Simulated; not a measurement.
Run report: AlHOF2, geometry relaxation

- system: AlHOF2
- method: RKS PBE0-D4/def2-TZVP

Figures and captions count atoms from 1; the log counts them from 0 in places.

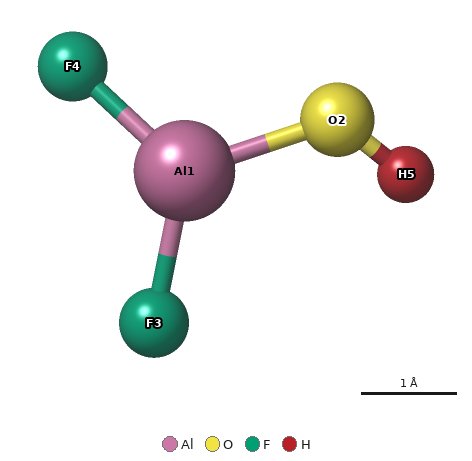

Figure 1. The input geometry (ball-and-stick view, seen on its broad side; atoms are numbered from 1 in the order of the input). Sticks mark near contacts. Bond lengths as drawn: Al–F 1.65 to 1.66 Å, Al–O 1.70 Å and H–O 0.96 Å.

**The input**
```yaml
crystal:
  periodic: [false, false, false]
  atoms:
    - {symbol: Al, position_ang: [-0.240581, 0.880402, -0.334474]}
    - {symbol: O, position_ang: [0.963351, 0.215671, -1.329071]}
    - {symbol: F, position_ang: [-1.812358, 0.868854, -0.856871]}
    - {symbol: F, position_ang: [0.213489, 2.083516, 0.705792]}
    - {symbol: H, position_ang: [0.773352, -0.100749, -2.209894]}
basis:
  gaussian: {orbitals: def2-TZVP}
hamiltonian: {xc: pbe0, dispersion: d4}
relax: {f_tol: 0.005, max_steps: 200}
```

Run as:
```bash
dft run in.yaml --threads 8 --pin off --events-out ev --progress --plain --max-ram 19148MiB
```

**What the program printed**
```
Functional definition: PBE0
  name "PBE0"
  cite "Adamo & Barone, J. Chem. Phys. 110, 6158 (1999) doi:10.1063/1.478522"
  cite "Perdew, Burke & Ernzerhof, Phys. Rev. Lett. 77, 3865 (1996) doi:10.1103/PhysRevLett.77.3865"
  parent pbe
  parameter a = 0.25
  parameter kappa = 0.804
  parameter beta = 0.06672455060314922
  exchange = (1 - a)*pbe_x(kappa = kappa, mu = beta*pi^2/3) + a*exact_x
  correlation = pbe_c(beta = beta)
786 factors; their error is unknown
mean field evaluation 1: about -14084.2771 eV, gradient 7.5e1 eV
mean field evaluation 2: about -14067.5008 eV, gradient 1.2e2 eV
mean field evaluation 4: about -14092.5151 eV, gradient 7.3e0 eV
mean field evaluation 8: about -14092.5891 eV, gradient 1.5e-2 eV
mean field evaluation 16: about -14092.6281 eV, gradient 4.4e-5 eV
mean field -14092.62809170 eV, -517.8945300435 hartree, gradient 4.4e-5 eV, S^2 0.000000; 0 other end points of the search recorded, 0 dependent functions left out
the calculation of the forces begins
reference -14092.62811990 eV, -517.8945310800 hartree; 20, 20 occupied and 116, 116 virtual orbitals, 786 factors
relax step   1: F+E_penalty+E_count = -14092.68536273 eV  Δ(F+E_penalty+E_count) = +0.000e0 eV  max|allowed force component| = 1.141e0 eV/Å  Δτ_max = 0.0000 Å  (25 SCF iters, accepted)
these checks for a lower state are left out or cut short: starts, cluster_reference, orbital_swaps, neighbouring_geometries, increment
786 factors; their error is unknown
mean field -14092.77846137 eV, -517.9000560269 hartree, gradient 8.6e-6 eV, S^2 0.000000; 0 other end points of the search recorded, 0 dependent functions left out
the calculation of the forces begins
reference -14092.77848963 eV, -517.9000570654 hartree; 20, 20 occupied and 116, 116 virtual orbitals, 786 factors
relax step   2: F+E_penalty+E_count = -14092.83531224 eV  Δ(F+E_penalty+E_count) = -1.499e-1 eV  max|allowed force component| = 8.852e-1 eV/Å  Δτ_max = 0.1978 Å  (34 SCF iters, accepted)
these checks for a lower state are left out or cut short: starts, cluster_reference, orbital_swaps, neighbouring_geometries, increment
786 factors; their error is unknown
mean field -14092.80471065 eV, -517.9010206701 hartree, gradient 8.8e-6 eV, S^2 0.000000; 0 other end points of the search recorded, 0 dependent functions left out
the calculation of the forces begins
reference -14092.80473890 eV, -517.9010217083 hartree; 20, 20 occupied and 116, 116 virtual orbitals, 786 factors
relax step   3: F+E_penalty+E_count = -14092.86181695 eV  Δ(F+E_penalty+E_count) = -2.650e-2 eV  max|allowed force component| = 6.309e-1 eV/Å  Δτ_max = 0.0478 Å  (30 SCF iters, accepted)
these checks for a lower state are left out or cut short: starts, cluster_reference, orbital_swaps, neighbouring_geometries, increment
786 factors; their error is unknown
mean field evaluation 32: about -14092.7444 eV, gradient 4.0e0 eV
mean field -14092.82176107 eV, -517.9016472616 hartree, gradient 8.0e-6 eV, S^2 0.000000; 0 other end points of the search recorded, 0 dependent functions left out
the calculation of the forces begins
reference -14092.82178954 eV, -517.9016483078 hartree; 20, 20 occupied and 116, 116 virtual orbitals, 786 factors
relax step   4: F+E_penalty+E_count = -14092.87914353 eV  Δ(F+E_penalty+E_count) = -1.733e-2 eV  max|allowed force component| = 6.420e-1 eV/Å  Δτ_max = 0.0481 Å  (30 SCF iters, accepted)
these checks for a lower state are left out or cut short: starts, cluster_reference, orbital_swaps, neighbouring_geometries, increment
786 factors; their error is unknown
mean field -14092.83381734 eV, -517.9020903214 hartree, gradient 8.4e-6 eV, S^2 0.000000; 0 other end points of the search recorded, 0 dependent functions left out
the calculation of the forces begins
reference -14092.83384581 eV, -517.9020913676 hartree; 20, 20 occupied and 116, 116 virtual orbitals, 786 factors
relax step   5: F+E_penalty+E_count = -14092.89113014 eV  Δ(F+E_penalty+E_count) = -1.199e-2 eV  max|allowed force component| = 5.041e-2 eV/Å  Δτ_max = 0.0469 Å  (29 SCF iters, accepted)
these checks for a lower state are left out or cut short: starts, cluster_reference, orbital_swaps, neighbouring_geometries, increment
786 factors; their error is unknown
mean field -14092.83446690 eV, -517.9021141922 hartree, gradient 8.4e-6 eV, S^2 0.000000; 0 other end points of the search recorded, 0 dependent functions left out
the calculation of the forces begins
reference -14092.83449536 eV, -517.9021152381 hartree; 20, 20 occupied and 116, 116 virtual orbitals, 786 factors
relax step   6: F+E_penalty+E_count = -14092.89178511 eV  Δ(F+E_penalty+E_count) = -6.550e-4 eV  max|allowed force component| = 4.897e-2 eV/Å  Δτ_max = 0.0229 Å  (29 SCF iters, accepted)
these checks for a lower state are left out or cut short: starts, cluster_reference, orbital_swaps, neighbouring_geometries, increment
786 factors; their error is unknown
mean field -14092.83460816 eV, -517.9021193835 hartree, gradient 8.3e-6 eV, S^2 0.000000; 0 other end points of the search recorded, 0 dependent functions left out
the calculation of the forces begins
reference -14092.83463662 eV, -517.9021204292 hartree; 20, 20 occupied and 116, 116 virtual orbitals, 786 factors
relax step   7: F+E_penalty+E_count = -14092.89192145 eV  Δ(F+E_penalty+E_count) = -1.363e-4 eV  max|allowed force component| = 6.462e-3 eV/Å  Δτ_max = 0.0054 Å  (30 SCF iters, accepted)
these checks for a lower state are left out or cut short: starts, cluster_reference, orbital_swaps, neighbouring_geometries, increment
786 factors; their error is unknown
mean field evaluation 64: about -14092.8346 eV, gradient 1.2e-5 eV
mean field -14092.83461489 eV, -517.9021196307 hartree, gradient 1.2e-5 eV, S^2 0.000000; 0 other end points of the search recorded, 0 dependent functions left out
the calculation of the forces begins
reference -14092.83464334 eV, -517.9021206764 hartree; 20, 20 occupied and 116, 116 virtual orbitals, 786 factors
relax step   8: F+E_penalty+E_count = -14092.89192740 eV  Δ(F+E_penalty+E_count) = -5.945e-6 eV  max|allowed force component| = 7.691e-4 eV/Å  Δτ_max = 0.0018 Å  (21 SCF iters, accepted)
```

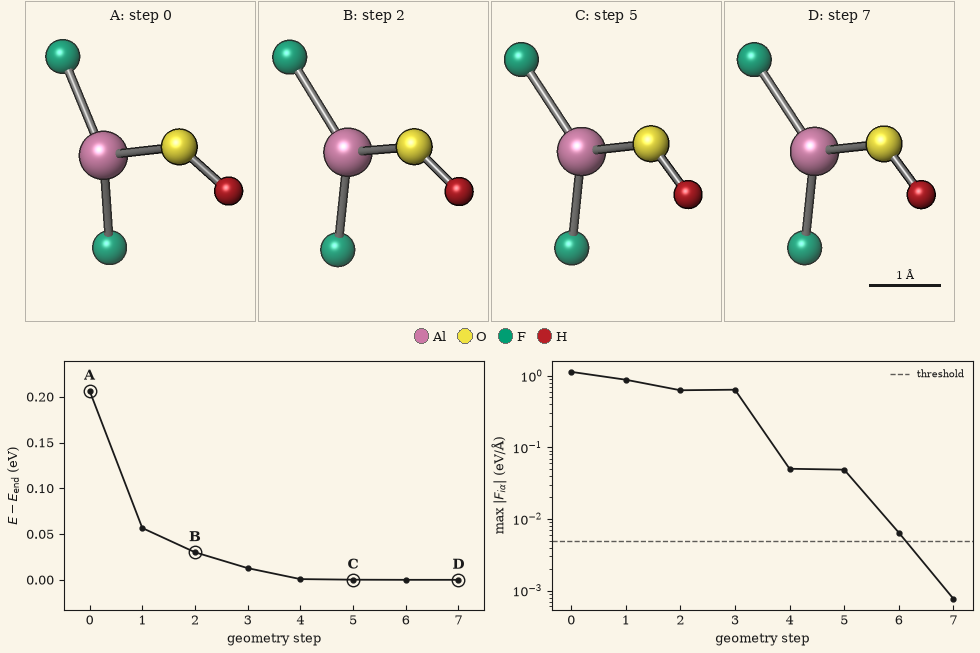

Figure 2. Frames of the relaxation (ball-and-stick view, seen at a tilt) above the curves, on which the letters mark them (the first geometry is step 0 here and step 1 in the log).

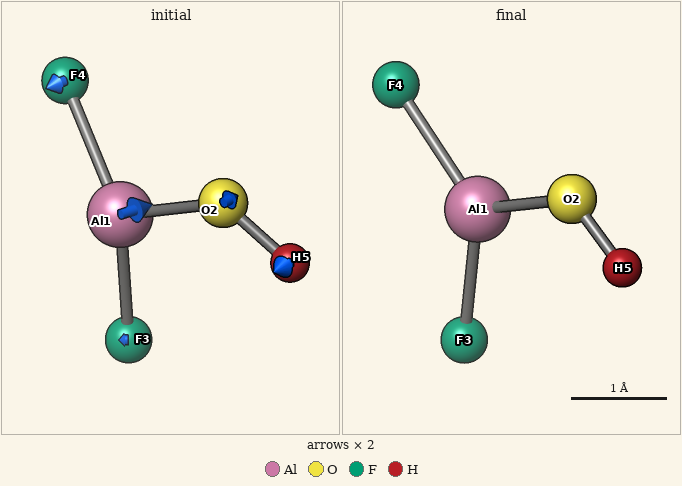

Figure 3. Before (left) and after (right) the relaxation, at one scale (ball-and-stick view, seen at a tilt). The blue arrows give the displacements, magnified 2 times. The energy falls by 0.207 eV in 7 geometry steps. Largest force component: 1.1 eV/Å at the start, 0.00077 eV/Å at the end. The atom that moves furthest after the best rigid fit is Al1 (0.22 Å). Largest moves by element: Al 0.22 Å, H 0.16 Å, F 0.13 Å, O 0.12 Å. Among the contacts that change: Al1–O2 1.697 → 1.674 Å, Al1–F4 1.654 → 1.633 Å, Al1–F3 1.656 → 1.638 Å. Among the angles that change: O2–Al1–F3 119.1° → 122.4°. (Atoms are counted from 1 in the order of the input.)

```
786 factors; their error is unknown
mean field -14092.83461489 eV, -517.9021196307 hartree, gradient 1.6e-5 eV, S^2 0.000000; 1 other end points of the search recorded, 0 dependent functions left out
the calculation of the forces begins
reference -14092.83464334 eV, -517.9021206764 hartree; 20, 20 occupied and 116, 116 virtual orbitals, 786 factors
Total energy: -14092.89195585 eV, -517.9042268724 hartree
Atom 0 at    -0.232088     1.043793    -0.475875 Å, force    -0.000372     0.000586     0.000769 eV/Å
Atom 1 at     0.967301     0.317743    -1.391259 Å, force     0.000169    -0.000230    -0.000594 eV/Å
Atom 2 at    -1.824856     0.845823    -0.802444 Å, force     0.000090    -0.000045    -0.000099 eV/Å
Atom 3 at     0.195059     1.984188     0.789180 Å, force    -0.000060    -0.000175    -0.000142 eV/Å
Atom 4 at     0.791838    -0.243853    -2.144120 Å, force     0.000173    -0.000137     0.000066 eV/Å
Dipole moment:     0.027373    -0.249477    -0.330148 e Å
```

**Trajectory as extended XYZ (Å, eV, eV/Å), 8 frames, from step=1 to step=8**
```
5
Properties=species:S:1:pos:R:3:forces:R:3 step=1 energy=-14092.68536
Al   -0.2406    0.8804   -0.3345    0.1989   1.1408  -1.1088
O     0.9634    0.2157   -1.3291   -0.2967   0.0390   0.6249
F    -1.8124    0.8689   -0.8569    0.3889  -0.2813   0.4788
F     0.2135    2.0835    0.7058   -0.2171  -0.7609   0.0004
H     0.7734   -0.1007   -2.2099   -0.0740  -0.1377   0.0048
5
Properties=species:S:1:pos:R:3:forces:R:3 step=2 energy=-14092.83531
Al   -0.2283    1.0285   -0.4650   -0.1688   0.1966   0.3005
O     0.9737    0.2086   -1.3385   -0.4313   0.4136   0.2339
F    -1.8496    0.8341   -0.8089    0.8852   0.1421   0.1837
F     0.2058    2.0407    0.7902   -0.2829  -0.6807  -0.8023
H     0.7957   -0.1642   -2.2023   -0.0022  -0.0717   0.0842
5
Properties=species:S:1:pos:R:3:forces:R:3 step=3 energy=-14092.86182
Al   -0.2408    1.0334   -0.4725   -0.2320   0.2622   0.3740
O     0.9501    0.2475   -1.3530    0.0255   0.4698   0.6309
F    -1.8544    0.8390   -0.8031    0.6077   0.1200   0.1447
F     0.2201    2.0166    0.7836   -0.2714  -0.4875  -0.6006
H     0.8224   -0.1888   -2.1795   -0.1299  -0.3645  -0.5489
5
Properties=species:S:1:pos:R:3:forces:R:3 step=4 energy=-14092.87914
Al   -0.2505    1.0439   -0.4756   -0.2030   0.1753   0.2907
O     0.9345    0.2919   -1.3629    0.2577  -0.3863  -0.6420
F    -1.8492    0.8458   -0.7949    0.1301   0.0711   0.0602
F     0.2217    1.9921    0.7795   -0.1555  -0.1439  -0.1996
H     0.8407   -0.2260   -2.1706   -0.0292   0.2837   0.4907
5
Properties=species:S:1:pos:R:3:forces:R:3 step=5 energy=-14092.89113
Al   -0.2357    1.0411   -0.4790    0.0002   0.0374   0.0504
O     0.9629    0.3140   -1.3930    0.0047   0.0043   0.0015
F    -1.8334    0.8561   -0.7884    0.0098  -0.0203  -0.0274
F     0.1911    1.9838    0.7869    0.0102  -0.0342  -0.0438
H     0.8124   -0.2474   -2.1511   -0.0249   0.0127   0.0193
5
Properties=species:S:1:pos:R:3:forces:R:3 step=6 energy=-14092.89178
Al   -0.2350    1.0443   -0.4755    0.0490  -0.0245  -0.0337
O     0.9674    0.3206   -1.3907   -0.0239  -0.0038  -0.0016
F    -1.8265    0.8445   -0.8045   -0.0150   0.0035   0.0055
F     0.1995    1.9822    0.7878   -0.0129   0.0183   0.0238
H     0.7918   -0.2439   -2.1416    0.0029   0.0065   0.0060
5
Properties=species:S:1:pos:R:3:forces:R:3 step=7 energy=-14092.89192
Al   -0.2319    1.0440   -0.4756   -0.0013  -0.0065  -0.0042
O     0.9670    0.3162   -1.3903    0.0007   0.0045   0.0010
F    -1.8246    0.8455   -0.8026    0.0012   0.0022   0.0009
F     0.1950    1.9848    0.7891    0.0006   0.0007   0.0006
H     0.7918   -0.2429   -2.1451   -0.0012  -0.0009   0.0016
5
Properties=species:S:1:pos:R:3:forces:R:3 step=8 energy=-14092.89193
Al   -0.2321    1.0438   -0.4759   -0.0004   0.0006   0.0008
O     0.9673    0.3177   -1.3913    0.0002  -0.0002  -0.0006
F    -1.8249    0.8458   -0.8024    0.0001   0.0000  -0.0001
F     0.1951    1.9842    0.7892   -0.0001  -0.0002  -0.0001
H     0.7918   -0.2439   -2.1441    0.0002  -0.0001   0.0001
```

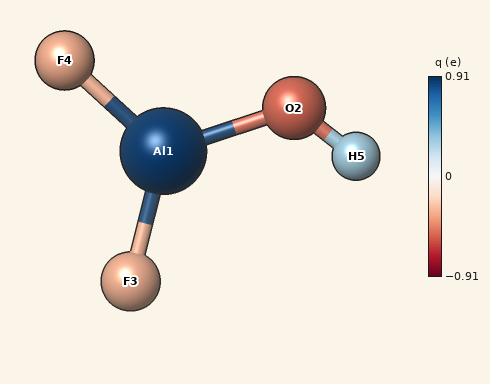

Figure 4. Mulliken charges, as the colour of each atom (ball-and-stick view, seen on its broad side; atoms are numbered from 1 in the order of the input; Mulliken charges depend strongly on the basis). By element: Al +0.87, O −0.53, F −0.34 to −0.33 and H +0.33 e.

**Key numbers**

| quantity | value |
| --- | --- |
| outcome | converged |
| total energy | −14092.8920 eV |
| mean-field energy | −14092.8346 eV |
| dispersion energy | −0.0573 eV |
| SCF solution under orbital rotations | stable |
| largest force (length of the vector) at the end | 0.001 eV/Å |
| dipole moment | 1.99 D |
| hardware | 8 threads of Intel Xeon, 31 GiB of memory available, shared host |
| wall time | 3.8 s (CPU time 22 s) |
| peak memory | 0.5 GiB |
